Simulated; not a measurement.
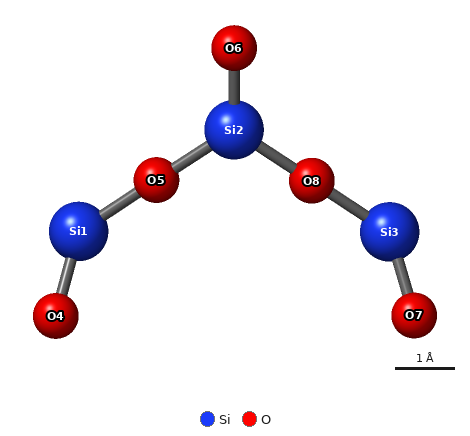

*The structure as given in the input (ball-and-stick view, seen at a tilt; atoms are numbered from 1 in the order of the input).*

Bond lengths as drawn: O–Si 1.51 to 1.64 Å.

Si₃O₅: geometry relaxation (part 1 of 2)

Si₃O₅, computed with RKS PBE-D4/def2-SVP.

The geometry: GFN1-xTB start. Figures and captions count atoms from 1; the log counts them from 0 in places.

Output:
```
Functional definition: PBE
  name "PBE"
  cite "Perdew, Burke & Ernzerhof, Phys. Rev. Lett. 77, 3865 (1996) doi:10.1103/PhysRevLett.77.3865"
  parent pbe
  parameter kappa = 0.804
  parameter beta = 0.06672455060314922
  exchange = pbe_x(kappa = kappa, mu = beta*pi^2/3)
  correlation = pbe_c(beta = beta)
these checks for a lower state are left out or cut short: stability, starts, cluster_reference, orbital_swaps, neighbouring_geometries, increment
1303 factors; their error is unknown
mean field evaluation 1: about -33797.4338 eV, gradient 1.3e2 eV
mean field evaluation 2: about -33438.9092 eV, gradient 3.5e2 eV
mean field evaluation 4: about -33823.9203 eV, gradient 3.8e1 eV
mean field evaluation 8: about -33827.9394 eV, gradient 2.4e1 eV
mean field evaluation 16: about -33831.6400 eV, gradient 4.6e-4 eV
mean field -33831.63999873 eV, -1243.2898380440 hartree, gradient 1.2e-6 eV, S^2 0.000000; 0 other end points of the search recorded, 0 dependent functions left out
the calculation of the forces begins
reference -33831.64003553 eV, -1243.2898393966 hartree; 41, 41 occupied and 83, 83 virtual orbitals, 1303 factors
relax step   1: F+E_penalty+E_count = -33831.93700110 eV  Δ(F+E_penalty+E_count) = +0.000e0 eV  max|allowed force component| = 1.983e0 eV/Å  Δτ_max = 0.0000 Å  (43 SCF iters, accepted)
these checks for a lower state are left out or cut short: stability, starts, cluster_reference, orbital_swaps, neighbouring_geometries, increment
1303 factors; their error is unknown
mean field -33831.71493653 eV, -1243.2925919573 hartree, gradient 1.6e-6 eV, S^2 0.000000; 0 other end points of the search recorded, 0 dependent functions left out
[... from here on the field's lines of each further geometry are left out, up to the last ...]
relax step   2: F+E_penalty+E_count = -33832.01006716 eV  Δ(F+E_penalty+E_count) = -7.307e-2 eV  max|allowed force component| = 1.164e0 eV/Å  Δτ_max = 0.1277 Å  (33 SCF iters, accepted)
relax step   3: F+E_penalty+E_count = -33831.99735984 eV  Δ(F+E_penalty+E_count) = +1.271e-2 eV  max|allowed force component| = 1.978e0 eV/Å  Δτ_max = 0.1998 Å  (32 SCF iters, rejected (line search))
relax step   4: F+E_penalty+E_count = -33832.07862064 eV  Δ(F+E_penalty+E_count) = -6.855e-2 eV  max|allowed force component| = 1.437e0 eV/Å  Δτ_max = 0.0974 Å  (33 SCF iters, accepted)
relax step   5: F+E_penalty+E_count = -33832.11585880 eV  Δ(F+E_penalty+E_count) = -3.724e-2 eV  max|allowed force component| = 2.514e-1 eV/Å  Δτ_max = 0.0997 Å  (32 SCF iters, accepted)
relax step   6: F+E_penalty+E_count = -33832.13182867 eV  Δ(F+E_penalty+E_count) = -1.597e-2 eV  max|allowed force component| = 2.899e-1 eV/Å  Δτ_max = 0.1500 Å  (32 SCF iters, accepted)
relax step   7: F+E_penalty+E_count = -33832.16207298 eV  Δ(F+E_penalty+E_count) = -3.024e-2 eV  max|allowed force component| = 4.899e-1 eV/Å  Δτ_max = 0.2000 Å  (33 SCF iters, accepted)
relax step   8: F+E_penalty+E_count = -33832.18512208 eV  Δ(F+E_penalty+E_count) = -2.305e-2 eV  max|allowed force component| = 5.286e-2 eV/Å  Δτ_max = 0.1910 Å  (33 SCF iters, accepted)
relax step   9: F+E_penalty+E_count = -33832.19402888 eV  Δ(F+E_penalty+E_count) = -8.907e-3 eV  max|allowed force component| = 3.412e-1 eV/Å  Δτ_max = 0.1922 Å  (33 SCF iters, accepted)
relax step  10: F+E_penalty+E_count = -33832.20222951 eV  Δ(F+E_penalty+E_count) = -8.201e-3 eV  max|allowed force component| = 1.590e-1 eV/Å  Δτ_max = 0.0619 Å  (26 SCF iters, accepted)
relax step  11: F+E_penalty+E_count = -33832.21107121 eV  Δ(F+E_penalty+E_count) = -8.842e-3 eV  max|allowed force component| = 3.985e-2 eV/Å  Δτ_max = 0.1195 Å  (25 SCF iters, accepted)
relax step  12: F+E_penalty+E_count = -33832.21492469 eV  Δ(F+E_penalty+E_count) = -3.853e-3 eV  max|allowed force component| = 2.482e-1 eV/Å  Δτ_max = 0.1952 Å  (34 SCF iters, accepted)
relax step  13: F+E_penalty+E_count = -33832.21711279 eV  Δ(F+E_penalty+E_count) = -2.188e-3 eV  max|allowed force component| = 9.373e-2 eV/Å  Δτ_max = 0.0270 Å  (25 SCF iters, accepted)
relax step  14: F+E_penalty+E_count = -33832.21861526 eV  Δ(F+E_penalty+E_count) = -1.502e-3 eV  max|allowed force component| = 2.868e-2 eV/Å  Δτ_max = 0.0388 Å  (27 SCF iters, accepted)
relax step  15: F+E_penalty+E_count = -33832.21887543 eV  Δ(F+E_penalty+E_count) = -2.602e-4 eV  max|allowed force component| = 1.214e-2 eV/Å  Δτ_max = 0.0179 Å  (27 SCF iters, accepted)
the calculation of the forces begins
reference -33831.92441365 eV, -1243.3002900997 hartree; 41, 41 occupied and 83, 83 virtual orbitals, 1303 factors
relax step  16: F+E_penalty+E_count = -33832.21902770 eV  Δ(F+E_penalty+E_count) = -1.523e-4 eV  max|allowed force component| = 2.076e-2 eV/Å  Δτ_max = 0.0296 Å  (26 SCF iters, accepted)
these checks for a lower state are left out or cut short: stability, starts, cluster_reference, orbital_swaps, neighbouring_geometries, increment
1303 factors; their error is unknown
mean field -33831.92434398 eV, -1243.3002875394 hartree, gradient 1.3e-6 eV, S^2 0.000000; 0 other end points of the search recorded, 0 dependent functions left out
the calculation of the forces begins
reference -33831.92438227 eV, -1243.3002889465 hartree; 41, 41 occupied and 83, 83 virtual orbitals, 1303 factors
relax step  17: F+E_penalty+E_count = -33832.21906217 eV  Δ(F+E_penalty+E_count) = -3.447e-5 eV  max|allowed force component| = 7.165e-3 eV/Å  Δτ_max = 0.0108 Å  (27 SCF iters, accepted)
```

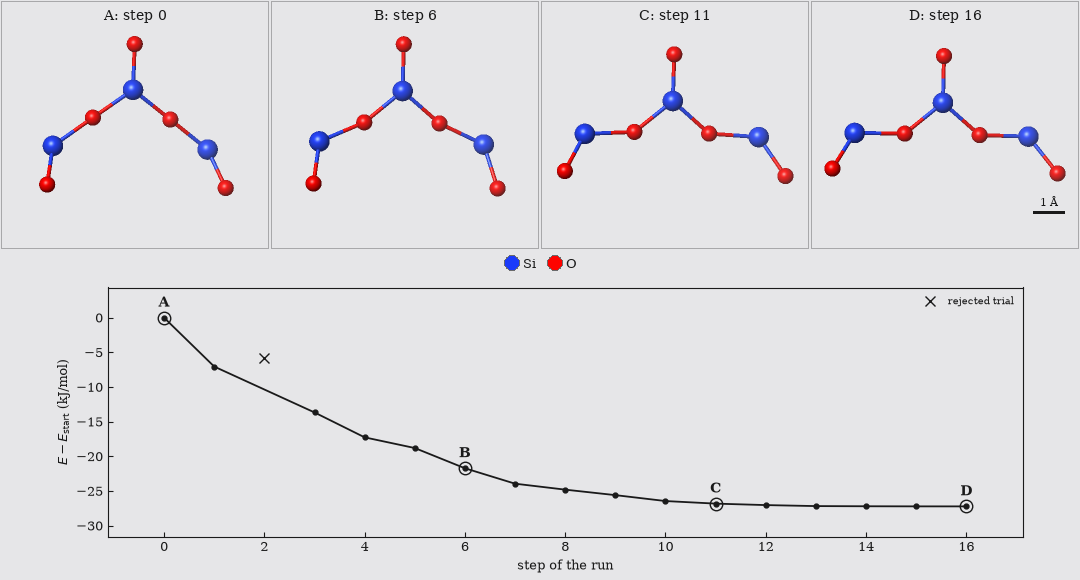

*Frames of the relaxation (ball-and-stick view, seen at a tilt) above the curves, on which the letters mark them (the first geometry is step 0 here and step 1 in the log).*

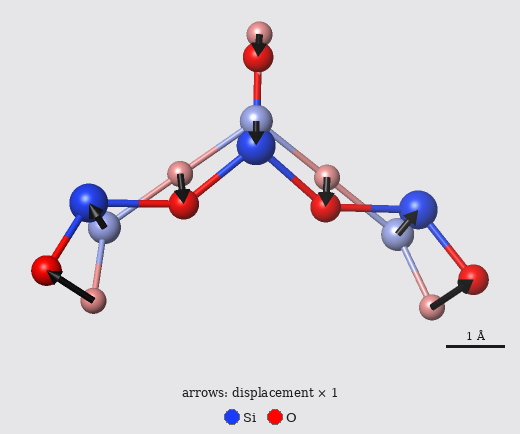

*Start (faint) and end (solid) with the displacements as black arrows, at true length (ball-and-stick view, seen at a tilt). The two geometries are laid on each other by the best rigid fit.*

Over 16 geometry steps the energy falls by 27.2 kJ/mol. Largest force component: 2 eV/Å at the start, 0.0072 eV/Å at the end. The line search rejected the trial step at point 2 (counted from 0) and went back. The largest move after the best rigid fit is that of O4, 0.97 Å. By element the largest moves are O 0.97 Å, Si 0.55 Å. Among the contacts that change: Si1–O5 1.643 → 1.701 Å, Si1–O4 1.520 → 1.558 Å, Si2–O6 1.507 → 1.539 Å, Si2–O5 1.635 → 1.654 Å. Among the angles that change: Si2–O8–Si3 179.6° → 141.5°, Si1–O5–Si2 179.2° → 141.5°, O4–Si1–O5 132.7° → 124.1°. (Atoms are counted from 1 in the order of the input.)

```
Total energy: -33832.21910046 eV, -1243.3111196401 hartree
Atom 0 at    -0.489154    -1.368812    -2.618106 Å, force    -0.002145     0.001904     0.002386 eV/Å
Atom 1 at     0.807161     0.292145    -0.253306 Å, force     0.004741     0.007165     0.002094 eV/Å
Atom 2 at     0.362290     0.974950     2.807577 Å, force    -0.001077     0.001727     0.003242 eV/Å
Atom 3 at    -1.874854    -1.786746    -3.195416 Å, force     0.002633     0.000638     0.000857 eV/Å
Atom 4 at    -0.269498    -0.635702    -1.098518 Å, force    -0.001699    -0.004563    -0.003969 eV/Å
Atom 5 at     2.134969     0.908378    -0.727178 Å, force    -0.003434    -0.003159     0.000527 eV/Å
Atom 6 at    -0.768136     1.240469     3.846646 Å, force     0.002044    -0.000298    -0.002429 eV/Å
Atom 7 at     0.097221     0.375297     1.238289 Å, force    -0.001063    -0.003414    -0.002708 eV/Å
Dipole moment:     0.407965    -0.139563    -0.002433 e Å
Checks for a lower state left out: stability, starts, cluster_reference, orbital_swaps, neighbouring_geometries, increment
```

Trajectory as extended XYZ (Å, eV, eV/Å), 17 frames, from step=1 to step=17:
```
8
Properties=species:S:1:pos:R:3:forces:R:3 step=1 energy=-33831.93700
Si   -0.7698   -1.4801   -2.1760    1.6173  -0.6338  -0.4319
Si    1.1895    0.4352   -0.3766   -0.5014  -0.1340   0.1295
Si   -0.0160    0.5977    2.6669    1.7030  -0.3761   0.3106
O    -2.2792   -1.5262   -2.3483   -1.9834   0.0722  -0.1114
O     0.2203   -0.5280   -1.2746   -0.2449   0.0600   0.3507
O     2.4673    1.0785   -0.8503    1.5967   0.7845  -0.5830
O    -1.4001    0.9006    3.2176   -1.8507   0.4078   0.5468
O     0.5880    0.5223    1.1414   -0.3366  -0.1806  -0.2114
8
Properties=species:S:1:pos:R:3:forces:R:3 step=2 energy=-33832.01007
Si   -0.7672   -1.5153   -2.1519    0.8667  -0.3607  -0.1698
Si    1.1449    0.5460   -0.4182    1.1638  -0.2022  -0.1150
Si   -0.0084    0.5860    2.6754    0.9182  -0.2093   0.1583
O    -2.2902   -1.5510   -2.3657   -0.9679   0.0837  -0.0688
O     0.1990   -0.4911   -1.2800   -0.4158   0.1386   0.0769
O     2.5617    0.9941   -0.8336   -0.2024   0.2615  -0.0804
O    -1.4080    0.8636    3.2500   -0.9227   0.2016   0.2401
O     0.5682    0.5677    1.1241   -0.4399   0.0868  -0.0413
8
Properties=species:S:1:pos:R:3:forces:R:3 step=3 energy=-33831.99736 accepted=F
Si   -0.7759   -1.5117   -2.2327    0.0984  -0.1978  -0.2171
Si    1.2191    0.3863   -0.3591    1.9777   1.6853  -1.0985
Si   -0.0113    0.5996    2.7250    0.1397   0.0054   0.3200
O    -2.3265   -1.5203   -2.3742   -0.0597   0.0923   0.0863
O     0.2298   -0.5702   -1.2899   -0.0223   0.0597   0.4761
O     2.4988    1.1737   -0.8946   -1.9149  -1.3595   0.8915
O    -1.4364    0.9491    3.2472   -0.0629   0.0097  -0.1279
O     0.6025    0.4936    1.1783   -0.1559  -0.2951  -0.3305
8
Properties=species:S:1:pos:R:3:forces:R:3 step=4 energy=-33832.07862
Si   -0.7722   -1.5146   -2.2035    0.1337  -0.1772  -0.1685
Si    1.1908    0.4666   -0.3902    1.4370   0.5198  -0.4877
Si   -0.0073    0.6036    2.7082    0.2226  -0.0235   0.2221
O    -2.3214   -1.5372   -2.3529   -0.0884   0.0857   0.0629
O     0.2152   -0.5291   -1.2887   -0.1771   0.1202   0.3041
O     2.5472    1.0839   -0.8682   -1.1204  -0.4390   0.3718
O    -1.4397    0.8905    3.2429   -0.1425   0.0323  -0.0760
O     0.5875    0.5363    1.1525   -0.2649  -0.1183  -0.2288
8
Properties=species:S:1:pos:R:3:forces:R:3 step=5 energy=-33832.11586
Si   -0.7814   -1.5687   -2.1247    0.0094  -0.0849  -0.1235
Si    1.2154    0.4561   -0.3943    0.2461   0.1034  -0.0875
Si    0.0069    0.6635    2.7015    0.1576   0.0067   0.1132
O    -2.3144   -1.4426   -2.3836    0.0341   0.0467   0.0495
O     0.2199   -0.5622   -1.2446   -0.0812   0.0685   0.2514
O     2.5206    1.1023   -0.8996   -0.1337  -0.0496   0.0497
O    -1.4611    0.8042    3.2030   -0.0676   0.0065  -0.0669
O     0.5942    0.5474    1.1424   -0.1647  -0.0974  -0.1857
8
Properties=species:S:1:pos:R:3:forces:R:3 step=6 energy=-33832.13183
Si   -0.7441   -1.5169   -2.2604   -0.0699   0.2728   0.2211
Si    1.2040    0.4339   -0.3814    0.1214   0.0071  -0.0450
Si    0.0437    0.7106    2.7325   -0.0953   0.0049  -0.2899
O    -2.3080   -1.4766   -2.3052    0.1999  -0.0668  -0.0571
O     0.1934   -0.5672   -1.2277   -0.1357  -0.1331   0.0032
O     2.5077    1.0871   -0.8752   -0.0500  -0.0058   0.0081
O    -1.4511    0.8138    3.1780    0.1493  -0.0014   0.0352
O     0.5544    0.5153    1.1394   -0.1195  -0.0779   0.1244
```

The PBE-D4/def2-SVP relaxation behind this (8 atoms in its input) took 18 s of wall time on 4 threads of Arm Neoverse V2. Launch command: `dft run in.yaml --threads 4 --pin off --events-out ev --progress --plain --max-ram 4787MiB`. The host was shared, so the time is rough. The program was a development build.
